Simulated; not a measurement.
# Single-point calculation of H₂

System: H₂.
Method: RKS PBE0-D4/def2-TZVPP.

The geometry comes from this level: PBE0-D4/def2-TZVP.

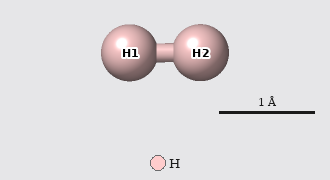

Fig. 1: The structure as given in the input (ball-and-stick view, seen on its broad side; atoms are numbered from 1 in the order of the input).

Input
```yaml
crystal:
  periodic: [false, false, false]
  atoms:
    - {symbol: H, position_ang: [-1.693017, 0.667298, -0.058369]}
    - {symbol: H, position_ang: [-1.834084, -0.026738, 0.176612]}
basis:
  gaussian: {orbitals: def2-TZVPP}
hamiltonian: {xc: pbe0, dispersion: d4}
output: {orbitals: {seedname: orbitals}}
```

Launched with:
```bash
dft run in.yaml --threads 8 --pin off --events-out ev --progress --plain --max-ram 19148MiB
```

The program's output
```
Functional definition: PBE0
  name "PBE0"
  cite "Adamo & Barone, J. Chem. Phys. 110, 6158 (1999) doi:10.1063/1.478522"
  cite "Perdew, Burke & Ernzerhof, Phys. Rev. Lett. 77, 3865 (1996) doi:10.1103/PhysRevLett.77.3865"
  parent pbe
  parameter a = 0.25
  parameter kappa = 0.804
  parameter beta = 0.06672455060314922
  exchange = (1 - a)*pbe_x(kappa = kappa, mu = beta*pi^2/3) + a*exact_x
  correlation = pbe_c(beta = beta)
118 factors; their error is unknown
mean field evaluation 1: about -31.7065 eV, gradient 5.4e0 eV
mean field evaluation 2: about -31.7951 eV, gradient 8.1e-1 eV
mean field evaluation 4: about -31.7961 eV, gradient 1.1e-1 eV
mean field evaluation 8: about -31.7961 eV, gradient 5.5e-5 eV
mean field -31.79610671 eV, -1.1684853695 hartree, gradient 5.5e-5 eV, S^2 0.000000; 0 other end points of the search recorded, 0 dependent functions left out
reference -31.79612270 eV, -1.1684859572 hartree; 1, 1 occupied and 27, 27 virtual orbitals, 118 factors
Total energy: -31.79772927 eV, -1.1685449973 hartree
```

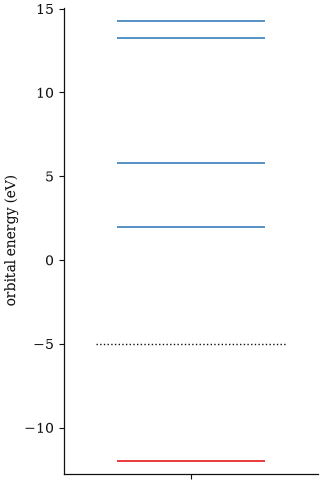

Fig. 2: Orbital energies near the frontier; the dotted line parts filled from empty levels, and levels within 0.02 eV of each other stand side by side. Highest filled −11.97 eV, lowest empty 1.98 eV, 13.95 eV apart.

Key numbers

```csv
quantity,value
outcome,converged
total energy,−31.7977 eV
mean-field energy,−31.7961 eV
dispersion energy,−0.0016 eV
SCF solution under orbital rotations,stable
HOMO,−11.97 eV
LUMO,1.98 eV
hardware,"8 threads of Arm Neoverse V2, 23 GiB of memory available, shared host"
peak memory,0.51 GiB
```

The PBE0-D4/def2-TZVPP run behind this (2 atoms in its input) took 0.1 s of wall time on 8 threads of Arm Neoverse V2. The machine was shared, so the time is rough. The program was a development build.
